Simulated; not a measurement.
# MoS$_{2}$: phonon calculation

- system: MoS$_{2}$ (R3m, 3 atoms in the cell)
- method: DFT, LDA, PAW with the program's default frozen-core files, scalar-relativistic; harmonic phonons by finite displacements, no spin polarisation

The structure derives from an entry of the Crystallography Open Database. It belongs to a series of runs on one base structure; here: zone-centre phonons by PAW under 2 GPa.

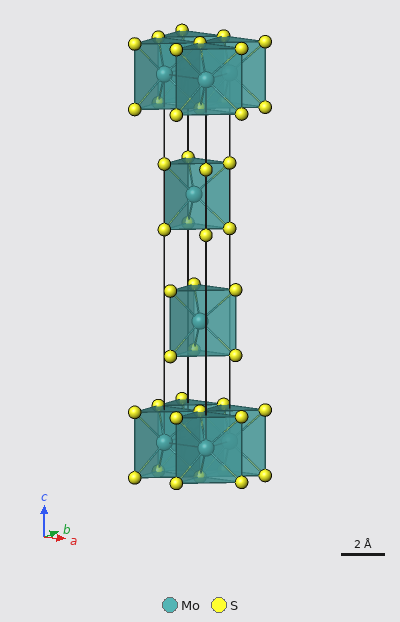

**Figure 1.** The input geometry (polyhedral view of the cell 3 times as large as that of the calculation, set on its symmetry axes, seen slightly off an axis; polyhedra are completed across the faces of the cell).

The input
```yaml
crystal:
  lattice:
    - [1.55648287386, 0.89863580622, 5.81863920036]
    - [-1.55648287386, 0.89863580622, 5.81863920036]
    - [0.0, -1.79727161243, 5.81863920036]
  atoms:
    - { symbol: Mo, position: [6.5638115e-05, 6.5638115e-05, 6.5638115e-05] }
    - { symbol: S, position: [0.24452354139, 0.24452354139, 0.24452354139] }
    - { symbol: S, position: [0.422410820496, 0.422410820496, 0.422410820496] }
kpoints:
  mp_grid: { grid: [8, 8, 8] }
scf:
  occupations: { method: fixed }
hamiltonian:
  xc: lda
  pseudopotentials: { kind: paw }
phonons:
  supercell: [1, 1, 1]
```

Launched with:
```bash
dft run input.yaml --threads 1 --pin off --max-ram 3072MiB --backend cpu --events-out ev --progress --plain --runs-dir out
```

Log
```
Engine: dft, aarch64-unknown-linux-gnu
Pseudopotentials: kind: paw
Pseudopotential: Mo, paw, valence charge 14, recommended cutoff 420 eV (normal), Mo.paw
Pseudopotential: S, paw, valence charge 6, recommended cutoff 420 eV (normal), S.paw
Functional definition: SPW92
  exchange = slater_x
  correlation = pw_c
Crystal: 3 atoms, lattice volume = 48.832 Å³
Basis set: ecut = 420 eV, 961 PW (Γ)
Bands: 17, of which v1, the nominal top of the filled ones, is band 13 counted from 1 (12 counted from 0)
Symmetry: 6 space group operations
k-points: 65 of 512 (time reversal used)
Non-local potential: Mo, projectors of the file, l = 0: 3, l = 1: 2, l = 2: 2, l = 3: 1
Non-local potential: S, projectors of the file, l = 0: 2, l = 1: 2, l = 2: 2
PAW form: soft (Blöchl's): semilocal exchange-correlation on the pseudo side does not see the compensation charge
PAW frozen core: Mo, regenerated for the run's functional, and the local potential with it (the file was generated under x = pbe(κ = 0.804, μ = 0.2195149727645171), c = pbe(β = 0.06672455060314922))
PAW frozen core: S, regenerated for the run's functional, and the local potential with it (the file was generated under x = pbe(κ = 0.804, μ = 0.2195149727645171), c = pbe(β = 0.06672455060314922))
PAW one-centre angular grid: Mo, 590 points (default); XC on 64 Gauss nodes
PAW one-centre angular grid: S, 110 points (default); XC on 64 Gauss nodes
Initial density: superposition of atomic densities (neutral atoms: chi_scale 0, normalization atom), corrected by the library's trained network
Initial wavefunctions: pseudopotential atomic-orbital guess
Functional: x = slater, c = lda
SCF iter   1: F=—  HF=-6584.876918 eV  |F-HF|=—  |Δ(HF+E_count)|=         —  Δρ=7.70e-3  dr2=1.03e-2  ethr=1.77e-3  ⟨swp⟩=4.9  Hψ=5262  notcnv=0  defer=121
preconditioner: auto → none  [insulator: Δε(μ)=0.661 eV  Ē_g=8.385 eV  n_scr=16 (ndim 8)  ℏωp=22.5 eV  f_vac=0.003  ε∞_Penn≈8.2]
SCF iter   2: F=—  HF=-6584.877851 eV  |F-HF|=—  |Δ(HF+E_count)|=   9.33e-4  Δρ=4.22e-3  dr2=6.56e-3  ethr=3.97e-5  ⟨swp⟩=2.6  Hψ=2271  notcnv=0  defer=130
SCF iter   3: F=—  HF=-6584.880604 eV  |F-HF|=—  |Δ(HF+E_count)|=   2.75e-3  Δρ=4.31e-3  dr2=2.38e-2  ethr=2.52e-5  ⟨swp⟩=3.0  Hψ=2122  notcnv=0  defer=130  recentre
SCF iter   4: F=—  HF=-6584.877397 eV  |F-HF|=—  |Δ(HF+E_count)|=   3.21e-3  Δρ=8.53e-4  dr2=1.50e-4  ethr=2.52e-5  ⟨swp⟩=2.2  Hψ=1672  notcnv=0  defer=130
SCF iter   5: F=—  HF=-6584.877413 eV  |F-HF|=—  |Δ(HF+E_count)|=   1.61e-5  Δρ=1.35e-4  dr2=7.91e-6  ethr=5.78e-7  ⟨swp⟩=2.3  Hψ=1618  notcnv=0  defer=109
SCF iter   6: F=—  HF=-6584.877412 eV  |F-HF|=—  |Δ(HF+E_count)|=   2.90e-7  Δρ=7.84e-5  dr2=2.20e-6  ethr=3.04e-8  ⟨swp⟩=2.0  Hψ=1508  notcnv=0
SCF iter   7: F=—  HF=-6584.877357 eV  |F-HF|=—  |Δ(HF+E_count)|=   5.49e-5  Δρ=3.39e-5  dr2=3.50e-7  ethr=8.45e-9  ⟨swp⟩=1.0  Hψ=1121  notcnv=0
SCF iter   8: F=—  HF=-6584.877357 eV  |F-HF|=—  |Δ(HF+E_count)|=   1.44e-8  Δρ=7.05e-6  dr2=1.30e-8  ethr=1.34e-9  ⟨swp⟩=2.9  Hψ=1688  notcnv=0
SCF iter   9: F=—  HF=-6584.877357 eV  |F-HF|=—  |Δ(HF+E_count)|=  9.10e-10  Δρ=1.06e-6  dr2=3.34e-10  ethr=4.99e-11  ⟨swp⟩=2.6  Hψ=1677  notcnv=0
SCF iter  10: F=-6584.877357 eV  HF=-6584.877357 eV  |F-HF|=3.64e-12  |Δ(HF+E_count)|=  9.09e-13  Δρ=2.13e-7  dr2=9.03e-12  ethr=1.00e-12  ⟨swp⟩=6.0  Hψ=5386  notcnv=0
SCF 1 converged in 10 iterations: F = -6584.877357 eV  dr2 = 9.03e-12
  greatest PAW one-centre occupation: 0.999 electrons in one spin orbital (limit 2), on the Mo atom at site 0 (counted from 0), in its partial waves of l = 0
Symmetry: 2 space group operations
k-points: 150 of 512 (time reversal used)
Initial density: handed on by an earlier stage of this run
Initial wavefunctions: those handed on with the density
iter 1 solved again at ethr=1.93e-7 eV; its pass at ethr=3.10e-3 eV (dr2=5.01e-5 eV) is discarded
SCF iter   1: F=—  HF=-6584.877340 eV  |F-HF|=—  |Δ(HF+E_count)|=         —  Δρ=2.58e-4  dr2=2.54e-5  ethr=1.93e-7  ⟨swp⟩=3.1  Hψ=13628  notcnv=0  defer=300
preconditioner: auto → none  [insulator: Δε(μ)=0.659 eV  Ē_g=8.401 eV  n_scr=16 (ndim 8)  ℏωp=22.5 eV  f_vac=0.002  ε∞_Penn≈8.2]
SCF iter   2: F=—  HF=-6584.877339 eV  |F-HF|=—  |Δ(HF+E_count)|=   1.07e-6  Δρ=1.48e-4  dr2=2.47e-5  ethr=9.76e-8  ⟨swp⟩=2.0  Hψ=3784  notcnv=0  defer=167
SCF iter   3: F=—  HF=-6584.877333 eV  |F-HF|=—  |Δ(HF+E_count)|=   5.35e-6  Δρ=9.76e-5  dr2=3.23e-6  ethr=9.48e-8  ⟨swp⟩=2.0  Hψ=3400  notcnv=0  defer=83
SCF iter   4: F=—  HF=-6584.877333 eV  |F-HF|=—  |Δ(HF+E_count)|=   1.02e-7  Δρ=3.10e-5  dr2=2.19e-7  ethr=1.24e-8  ⟨swp⟩=1.8  Hψ=3378  notcnv=0  defer=4
SCF iter   5: F=—  HF=-6584.877279 eV  |F-HF|=—  |Δ(HF+E_count)|=   5.37e-5  Δρ=1.21e-5  dr2=1.96e-7  ethr=8.41e-10  ⟨swp⟩=2.1  Hψ=3400  notcnv=0
SCF iter   6: F=—  HF=-6584.877279 eV  |F-HF|=—  |Δ(HF+E_count)|=   2.70e-8  Δρ=2.75e-6  dr2=1.48e-9  ethr=7.54e-10  ⟨swp⟩=2.0  Hψ=2815  notcnv=0
SCF iter   7: F=—  HF=-6584.877279 eV  |F-HF|=—  |Δ(HF+E_count)|=  1.09e-11  Δρ=8.06e-7  dr2=3.89e-10  ethr=5.68e-12  ⟨swp⟩=2.1  Hψ=4289  notcnv=0
SCF iter   8: F=—  HF=-6584.877279 eV  |F-HF|=—  |Δ(HF+E_count)|=  1.21e-10  Δρ=2.30e-7  dr2=1.64e-11  ethr=1.50e-12  ⟨swp⟩=2.0  Hψ=3550  notcnv=0
SCF iter   9: F=-6584.877279 eV  HF=-6584.877279 eV  |F-HF|=9.09e-13  |Δ(HF+E_count)|=  4.55e-12  Δρ=4.03e-8  dr2=3.92e-13  ethr=1.00e-12  ⟨swp⟩=5.8  Hψ=10839  notcnv=0
SCF 2 converged in 9 iterations: F = -6584.877279 eV  dr2 = 3.92e-13
iter 1 solved again at ethr=5.72e-12 eV; its pass at ethr=3.10e-3 eV (dr2=1.49e-9 eV) is discarded
SCF iter   1: F=—  HF=-6584.877280 eV  |F-HF|=—  |Δ(HF+E_count)|=         —  Δρ=2.71e-6  dr2=1.15e-9  ethr=5.72e-12  ⟨swp⟩=3.0  Hψ=14755  notcnv=0  defer=158
preconditioner: auto → none  [insulator: Δε(μ)=0.660 eV  Ē_g=8.401 eV  n_scr=16 (ndim 8)  ℏωp=22.5 eV  f_vac=0.002  ε∞_Penn≈8.2]
SCF iter   2: F=—  HF=-6584.877280 eV  |F-HF|=—  |Δ(HF+E_count)|=  6.18e-11  Δρ=1.57e-6  dr2=1.62e-9  ethr=4.42e-12  ⟨swp⟩=2.8  Hψ=4305  notcnv=0  defer=158
SCF iter   3: F=—  HF=-6584.877280 eV  |F-HF|=—  |Δ(HF+E_count)|=  4.37e-11  Δρ=1.31e-6  dr2=1.24e-9  ethr=4.42e-12  ⟨swp⟩=2.0  Hψ=3550  notcnv=0  defer=158
SCF iter   4: F=—  HF=-6584.877280 eV  |F-HF|=—  |Δ(HF+E_count)|=  1.56e-10  Δρ=4.02e-7  dr2=5.29e-11  ethr=4.42e-12  ⟨swp⟩=1.4  Hψ=2616  notcnv=0  defer=158
SCF iter   5: F=-6584.877280 eV  HF=-6584.877280 eV  |F-HF|=2.73e-12  |Δ(HF+E_count)|=  5.46e-12  Δρ=8.94e-8  dr2=3.22e-12  ethr=1.00e-12  ⟨swp⟩=5.0  Hψ=11632  notcnv=0
SCF 3 converged in 5 iterations: F = -6584.877280 eV  dr2 = 3.22e-12
iter 1 solved again at ethr=1.53e-8 eV; its pass at ethr=3.10e-3 eV (dr2=3.99e-6 eV) is discarded
SCF iter   1: F=—  HF=-6584.877374 eV  |F-HF|=—  |Δ(HF+E_count)|=         —  Δρ=1.26e-4  dr2=5.46e-6  ethr=1.53e-8  ⟨swp⟩=3.0  Hψ=13346  notcnv=0  defer=238
preconditioner: auto → none  [insulator: Δε(μ)=0.661 eV  Ē_g=8.403 eV  n_scr=16 (ndim 8)  ℏωp=22.5 eV  f_vac=0.002  ε∞_Penn≈8.2]
SCF iter   2: F=—  HF=-6584.877370 eV  |F-HF|=—  |Δ(HF+E_count)|=   3.77e-6  Δρ=6.03e-5  dr2=2.02e-6  ethr=1.53e-8  ⟨swp⟩=2.2  Hψ=3774  notcnv=0  defer=154
SCF iter   3: F=—  HF=-6584.877317 eV  |F-HF|=—  |Δ(HF+E_count)|=   5.29e-5  Δρ=7.36e-5  dr2=7.87e-6  ethr=7.78e-9  ⟨swp⟩=2.4  Hψ=4390  notcnv=0  defer=85  recentre
SCF iter   4: F=—  HF=-6584.877316 eV  |F-HF|=—  |Δ(HF+E_count)|=   1.14e-6  Δρ=1.56e-5  dr2=1.23e-7  ethr=7.78e-9  ⟨swp⟩=2.0  Hψ=3567  notcnv=0  defer=84
SCF iter   5: F=—  HF=-6584.877316 eV  |F-HF|=—  |Δ(HF+E_count)|=   1.19e-8  Δρ=8.56e-6  dr2=3.91e-8  ethr=4.72e-10  ⟨swp⟩=2.0  Hψ=3371  notcnv=0  defer=84
SCF iter   6: F=—  HF=-6584.877316 eV  |F-HF|=—  |Δ(HF+E_count)|=   6.40e-9  Δρ=2.44e-6  dr2=1.32e-9  ethr=1.50e-10  ⟨swp⟩=2.4  Hψ=3607  notcnv=0  defer=84
SCF iter   7: F=—  HF=-6584.877316 eV  |F-HF|=—  |Δ(HF+E_count)|=  1.27e-10  Δρ=5.38e-7  dr2=5.39e-11  ethr=5.09e-12  ⟨swp⟩=2.2  Hψ=3952  notcnv=0  defer=84
SCF iter   8: F=-6584.877316 eV  HF=-6584.877316 eV  |F-HF|=0.00e0  |Δ(HF+E_count)|=  7.28e-12  Δρ=8.93e-8  dr2=1.37e-12  ethr=1.00e-12  ⟨swp⟩=5.0  Hψ=12031  notcnv=0
SCF 4 converged in 8 iterations: F = -6584.877316 eV  dr2 = 1.37e-12
iter 1 solved again at ethr=1.00e-12 eV; its pass at ethr=3.10e-3 eV (dr2=2.24e-10 eV) is discarded
SCF iter   1: F=—  HF=-6584.877316 eV  |F-HF|=—  |Δ(HF+E_count)|=         —  Δρ=9.24e-7  dr2=1.75e-10  ethr=1.00e-12  ⟨swp⟩=3.0  Hψ=14290  notcnv=0  defer=158
preconditioner: auto → none  [insulator: Δε(μ)=0.660 eV  Ē_g=8.398 eV  n_scr=16 (ndim 8)  ℏωp=22.5 eV  f_vac=0.002  ε∞_Penn≈8.2]
SCF iter   2: F=—  HF=-6584.877316 eV  |F-HF|=—  |Δ(HF+E_count)|=  1.27e-11  Δρ=4.92e-7  dr2=1.10e-10  ethr=1.00e-12  ⟨swp⟩=2.8  Hψ=3779  notcnv=0  defer=158
SCF iter   3: F=—  HF=-6584.877316 eV  |F-HF|=—  |Δ(HF+E_count)|=  2.82e-11  Δρ=4.62e-7  dr2=2.73e-10  ethr=1.00e-12  ⟨swp⟩=2.0  Hψ=3387  notcnv=0  defer=158  recentre
SCF iter   4: F=—  HF=-6584.877316 eV  |F-HF|=—  |Δ(HF+E_count)|=  3.91e-11  Δρ=1.24e-7  dr2=7.63e-12  ethr=1.00e-12  ⟨swp⟩=2.3  Hψ=3178  notcnv=0  defer=158
SCF iter   5: F=-6584.877316 eV  HF=-6584.877316 eV  |F-HF|=9.09e-13  |Δ(HF+E_count)|=  9.09e-13  Δρ=4.94e-8  dr2=1.39e-12  ethr=1.00e-12  ⟨swp⟩=5.5  Hψ=10241  notcnv=0
SCF 5 converged in 5 iterations: F = -6584.877316 eV  dr2 = 1.39e-12
iter 1 solved again at ethr=1.52e-8 eV; its pass at ethr=3.10e-3 eV (dr2=3.96e-6 eV) is discarded
SCF iter   1: F=—  HF=-6584.877373 eV  |F-HF|=—  |Δ(HF+E_count)|=         —  Δρ=1.27e-4  dr2=5.47e-6  ethr=1.52e-8  ⟨swp⟩=3.0  Hψ=13331  notcnv=0  defer=243
SCF iter   2: F=—  HF=-6584.877370 eV  |F-HF|=—  |Δ(HF+E_count)|=   3.31e-6  Δρ=6.04e-5  dr2=1.97e-6  ethr=1.52e-8  ⟨swp⟩=2.3  Hψ=3830  notcnv=0  defer=155
SCF iter   3: F=—  HF=-6584.877318 eV  |F-HF|=—  |Δ(HF+E_count)|=   5.23e-5  Δρ=7.52e-5  dr2=8.25e-6  ethr=7.59e-9  ⟨swp⟩=2.6  Hψ=4590  notcnv=0  defer=81  recentre
SCF iter   4: F=—  HF=-6584.877317 eV  |F-HF|=—  |Δ(HF+E_count)|=   1.19e-6  Δρ=1.52e-5  dr2=1.15e-7  ethr=7.59e-9  ⟨swp⟩=2.0  Hψ=3566  notcnv=0  defer=80
SCF iter   5: F=—  HF=-6584.877317 eV  |F-HF|=—  |Δ(HF+E_count)|=   1.08e-8  Δρ=8.39e-6  dr2=3.88e-8  ethr=4.43e-10  ⟨swp⟩=2.0  Hψ=3406  notcnv=0  defer=80
SCF iter   6: F=—  HF=-6584.877317 eV  |F-HF|=—  |Δ(HF+E_count)|=   6.44e-9  Δρ=2.38e-6  dr2=1.21e-9  ethr=1.49e-10  ⟨swp⟩=2.5  Hψ=3648  notcnv=0  defer=80
SCF iter   7: F=—  HF=-6584.877317 eV  |F-HF|=—  |Δ(HF+E_count)|=  1.16e-10  Δρ=5.18e-7  dr2=5.11e-11  ethr=4.67e-12  ⟨swp⟩=2.1  Hψ=4000  notcnv=0  defer=80
SCF iter   8: F=-6584.877317 eV  HF=-6584.877317 eV  |F-HF|=9.09e-13  |Δ(HF+E_count)|=  2.73e-12  Δρ=8.68e-8  dr2=1.27e-12  ethr=1.00e-12  ⟨swp⟩=5.0  Hψ=12012  notcnv=0
SCF 6 converged in 8 iterations: F = -6584.877317 eV  dr2 = 1.27e-12
iter 1 solved again at ethr=1.08e-12 eV; its pass at ethr=3.10e-3 eV (dr2=2.81e-10 eV) is discarded
SCF iter   1: F=—  HF=-6584.877316 eV  |F-HF|=—  |Δ(HF+E_count)|=         —  Δρ=1.09e-6  dr2=2.66e-10  ethr=1.08e-12  ⟨swp⟩=3.0  Hψ=14254  notcnv=0  defer=158
preconditioner: auto → none  [insulator: Δε(μ)=0.661 eV  Ē_g=8.404 eV  n_scr=16 (ndim 8)  ℏωp=22.5 eV  f_vac=0.002  ε∞_Penn≈8.2]
SCF iter   2: F=—  HF=-6584.877316 eV  |F-HF|=—  |Δ(HF+E_count)|=  4.37e-11  Δρ=5.38e-7  dr2=1.14e-10  ethr=1.02e-12  ⟨swp⟩=2.2  Hψ=3670  notcnv=0  defer=158
SCF iter   3: F=—  HF=-6584.877316 eV  |F-HF|=—  |Δ(HF+E_count)|=  2.91e-11  Δρ=4.70e-7  dr2=2.75e-10  ethr=1.00e-12  ⟨swp⟩=2.0  Hψ=3415  notcnv=0  defer=158  recentre
SCF iter   4: F=—  HF=-6584.877316 eV  |F-HF|=—  |Δ(HF+E_count)|=  4.00e-11  Δρ=1.68e-7  dr2=1.44e-11  ethr=1.00e-12  ⟨swp⟩=2.3  Hψ=3260  notcnv=0  defer=158
SCF iter   5: F=-6584.877316 eV  HF=-6584.877316 eV  |F-HF|=1.82e-12  |Δ(HF+E_count)|=  1.82e-12  Δρ=7.73e-8  dr2=2.45e-12  ethr=1.00e-12  ⟨swp⟩=5.8  Hψ=10422  notcnv=0
SCF 7 converged in 5 iterations: F = -6584.877316 eV  dr2 = 2.45e-12
SCF converged after 10 iterations
Free energy (F): -6584.877357 eV
Harris-Foulkes:  -6584.877357 eV  (|F-HF|=3.64e-12)
Internal energy: -6584.877357 eV  (E = F + TS)
E sigma→0 (E₀):  -6584.877357 eV
Fermi energy:    12.514038 eV
--- Per-component energies (eV) ---
  E_band       = -123.038002
  E_kinetic    = 660.949213
  E_local      = -1752.486048  (includes V_loc(G=0)·N_el)
  E_nonlocal   = 206.558288
  E_hartree    = 663.860807
  E_xc         = -377.527494
  E_vxc        = -407.495322  (∫ρ·V_xc dr)
  E_paw        = -4226.957903  (= ΣΔE_a)
  E_vpaw       = -158.285872  (= ΣTr[D̂ρ^β])
  E_aug_tail   = 0.000022  (compensation charges beyond the density's cutoff)
  E_ewald      = -1760.053456
  E_core_change = 0.779211  (= ΣΔE_core)
  E_smearing   = -0.000000  (= −TS)
  E_closure    = -0.000000  (closes the sum)
  Σ components = -6584.877357   (vs F -6584.877357, Δ=0.00e0)
--- Forces (eV/Å), atoms counted from 1 ---
  atom   1  Mo     0.00000000    -0.00000000    -0.00005904
  atom   2  S      0.00000000    -0.00000000     0.00002241
  atom   3  S     -0.00000000     0.00000000     0.00003719
  max |Σ_I F_I| component: 5.59e-7 eV/Å
--- Band table (eV; the first three rows and the last of 65) ---
  k-point 0: bands = ["-49.0808", "-23.3496", "-23.0434", "-23.0434", "-3.1116", "-1.0405", "4.8038", "8.8815", "8.8815", "10.0189", "10.0189", "10.8330", "11.5313", "14.3422", "14.3422", "14.8773", "14.8773"]
  k-point 1: bands = ["-49.0733", "-23.3353", "-23.1155", "-23.0596", "-2.8501", "-0.9747", "5.1009", "8.3764", "9.1508", "9.3004", "9.6363", "10.8408", "11.5317", "14.1034", "14.3760", "14.5812", "14.7728"]
  k-point 2: bands = ["-49.0552", "-23.3004", "-23.2862", "-23.0986", "-2.1483", "-0.7972", "5.6594", "7.4854", "8.1239", "8.9237", "9.8387", "10.5591", "10.7818", "13.4606", "14.1995", "15.0782", "15.3132"]
  k-point 64: bands = ["-49.0808", "-23.3499", "-23.0434", "-23.0434", "-2.5918", "-1.8884", "6.3822", "8.2592", "8.8500", "8.8500", "10.0804", "10.0804", "12.5140", "14.5170", "14.5170", "14.6236", "14.6236"]
--- Phonons: 6 displaced members + reference (amplitude 0.0025 Å, Σ member SCF iterations 40) ---
  symmetry images taken by strict's conditions (phonons.symmetry_images: auto; settled by no image being taken that strict refuses)
  ASR residual: 4.763e-4 → 0.000e0 eV/Å²; symmetrization residual: 1.915e-4 eV/Å²
  largest component of a force at the reference: 5.9e-5 eV/Å
  ASR residual per site (eV/Å²): 3.68e-4 4.76e-4 1.60e-4
  Γ frequencies (cm⁻¹): 0.00 0.00 0.00 296.65 296.65 391.41 391.41 421.22 472.37
  density of states and harmonic sums: on the 23×23×23 q-mesh, interpolated from the force constants of a 1×1×1 supercell (no non-analytic term)
  largest difference from the sums on the solved wave vectors: F 3.90e-1 eV, S 6.48e-4 and C_V 2.58e-4 eV/K
  zero-point energy: 0.166354 eV/cell   skipped modes (ω ≤ 0): 36, of them read as no rigid motion or as one in doubt: 33 (5.425e-3 modes/cell left out, lowest 0.00 cm⁻¹)   left out of the sums: 6.30e-4 of the cell's modes: C_V's classical limit lies that fraction below 3 k_B per atom; for a crystal, a wire or a layer, F and S can be off by more, and a phonons.interpolated_qmesh denser along its periods is the remedy for the sampling
```

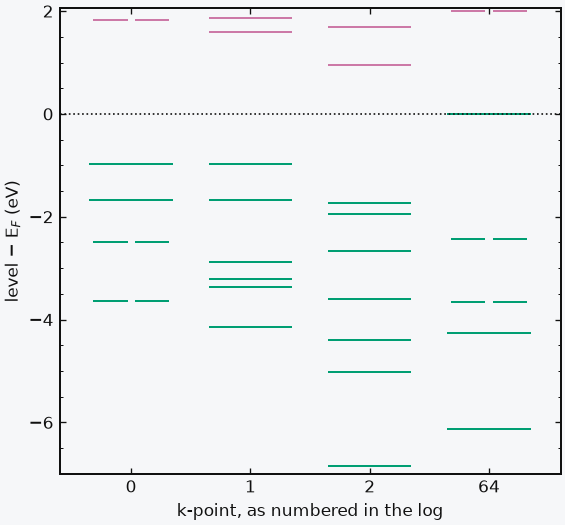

**Figure 2.** Kohn–Sham levels near the Fermi level (dotted) at the few k-points that the log prints; levels within 0.02 eV of each other stand side by side. Among these points the highest filled and lowest empty levels are 0.95 eV apart; the gap on the full mesh, 0.66 eV, has an edge at a point that isn't printed.

Summary

- outcome: converged
- space group (tolerance 0.01 Å): R3m (160)
- electrons treated: 26
- free energy: −6584.8774 eV
- Fermi energy: 12.514 eV
- gap on the k-point mesh: 0.66 eV
- largest force (length of the vector): under 0.001 eV/Å
- hardware: 1 thread of Arm Neoverse V1, 24 GiB of memory available, shared host
- wall time: 63 s
- peak memory: 0.45 GiB
